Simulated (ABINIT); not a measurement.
Related calculations, starting from BN (P6_3/mmc).

```xyz
4
Lattice="2.5040 0.0000 0.0000 -1.2520 2.1685 0.0000 0.0000 0.0000 6.6612" Properties=species:S:1:pos:R:3 pbc="T T T"
B     0.0000    1.4457    1.6653
B     1.2520    0.7228    4.9959
N     0.0000    1.4457    4.9959
N     1.2520    0.7228    1.6653
```

The cell and positions come from the Crystallography Open Database and are kept as given unless a step says otherwise.

G0W0 on LDA (6×6×2 mesh, Godby-Needs plasmon pole), bands and screening cutoff raised together. Program: ABINIT 10.8.3.

```csv
run,1000 / bands,G0W0 gap (eV)
"640 bands, screening to 466.9 eV",1.562,5.875
"285 bands, screening to 269.4 eV",3.509,5.800
"190 bands, screening to 203.5 eV",5.263,5.735
"122 bands, screening to 149.7 eV",8.197,5.676
```

Fit the values against 1000 / bands by a straight line and predict the withheld run, 434 bands, screening to 359.2 eV (1000 / bands = 2.304). How good is the prediction?

Least squares: the means are x = 4.633 and y = 5.771 eV; Σ(x − x̄)(y − ȳ) = -0.7132 and Σ(x − x̄)² = 23.79, so the slope is -0.02998.

G0W0: 5.910 −0.0300 x eV, with an r.m.s. residual of 0.012 eV. It predicts 5.841 eV; the run gave 5.845 eV, a miss of +0.004 eV, 2 % of the range of the series. The miss is well under the scatter of the fit, which is partly luck.

With all rows in place the slope between neighbours lies between -0.04045 and -0.02011, so the series is no line and its intercept is not to be trusted; the two rows nearest to it give 5.938 eV.

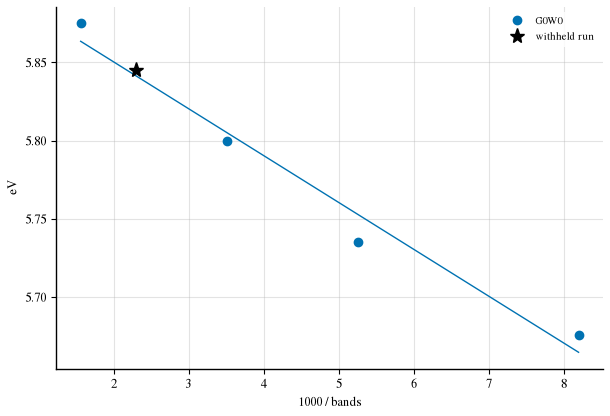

The fit and the withheld run.

Limits: not at the basis limit; coarse k mesh.

Wall times in the study that this comes from, which may hold more runs than are used here (ABINIT, LDA, BN, 4 atoms, cutoff 36 Ha), all on 4 MPI ranks of Arm Neoverse V1, shared host:

| run | k-mesh | bands | screening cutoff | frequencies | wall time |
| --- | --- | --- | --- | --- | --- |
| SCF | 9×9×4 | – | – | – | 12 s |
| states at fixed density | 6×6×2 | 934 | – | – | 64 s |
| screening | 6×6×2 | 122 | 5.5 Ha | plasmon pole | 30 s |
| G0W0 self-energy | 6×6×2 | 122 | 5.5 Ha | plasmon pole | 18 s |
| screening | 6×6×2 | 190 | 7.5 Ha | plasmon pole | 63 s |
| G0W0 self-energy | 6×6×2 | 190 | 7.5 Ha | plasmon pole | 53 s |
| screening | 6×6×2 | 285 | 9.9 Ha | plasmon pole | 2.9 min |
| G0W0 self-energy | 6×6×2 | 285 | 9.9 Ha | plasmon pole | 3.3 min |
| screening | 6×6×2 | 434 | 13.2 Ha | plasmon pole | 7.2 min |
| G0W0 self-energy | 6×6×2 | 434 | 13.2 Ha | plasmon pole | 11 min |
| screening | 6×6×2 | 640 | 17.2 Ha | plasmon pole | 23 min |
| G0W0 self-energy | 6×6×2 | 640 | 17.2 Ha | plasmon pole | 37 min |

Each time is that of one step. Some steps read the files of earlier runs, which need not all be listed here.

[Paths, hosts, dates, memory and timing lines, banners, echoed tables and standing remarks are left out of the program output.]

[Logs are printed without paths, hosts, clocks, repeated set-up lines and the standing remarks that a program may print on its own settings, such as how far it seeks lower states.]

[Runs of the session that timed out or met a known fault of the program may be left out.]

[Hosts, paths, dates, database ids (printed as entryN), source tags and the programs' standing remarks are cut or masked in the printed files.]

[G0W0 gaps are taken among the corrected bands and points alone; a level outside them can change the order at an edge.]

[Where the unnamed code stands beside ABINIT at settings called matched, ABINIT's density can come from a denser mesh and the files from another edition; pairs whose starting gaps differed by over 0.03 eV were left out, so agreement reads better than it is.]
